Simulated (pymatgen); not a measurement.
# X-ray and neutron powder patterns of BaCo₂As₂

BaCo₂As₂, tetragonal, space group I4/mmm (No. 139), a = 4.002 Å and c = 12.391 Å (computed by DFT). Both patterns were computed from this one structure by kinematic theory, for Ag Kα radiation (0.5609 Å) and neutrons of 1.909 Å (nuclear scattering alone). The axis d doesn’t depend on the wavelength, so lines of the same planes stand at the same place.

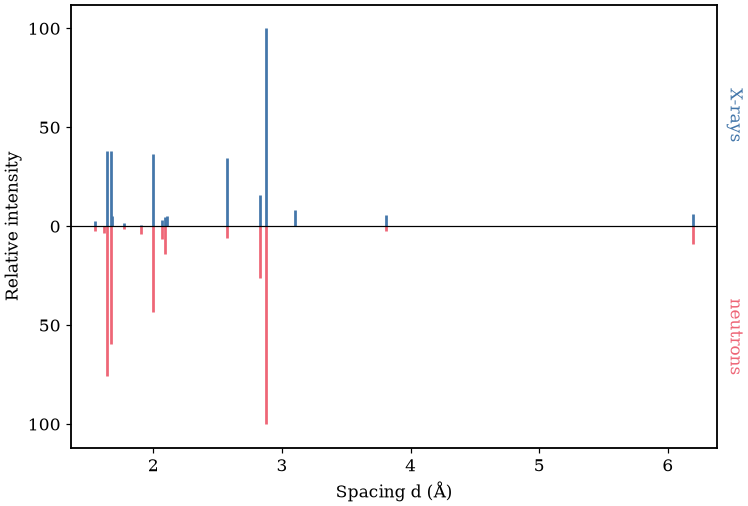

(103), at d = 2.874 Å, is the strongest line with both in the range shown. (213) goes from 38 % with X-rays to 76 % with neutrons. (112) goes from 35 % with X-rays to 6 % with neutrons. X-rays scatter from electrons, so Ba with 56 of them outweighs Co with 27, and the atoms' scattering falls off towards small d. Neutrons scatter from nuclei, without such a fall-off, and with scattering lengths that have nothing to do with the number of electrons: 5.1 fm for Ba, 6.6 fm for As and 2.5 fm for Co. The X-ray pattern was computed with B factors of 0.8 to 1.6 Å², the neutron pattern with the atoms at rest. Both patterns are scaled to their strongest line in the range shown; lines under about 1 % are missing.

What the underlying runs cost (pymatgen, BaCo2As2), all on 1 thread of Arm Neoverse V2, shared host:

| run | wall time |
| --- | --- |
| X-ray powder pattern | 1.4 s |
| neutron powder pattern | 1.3 s |
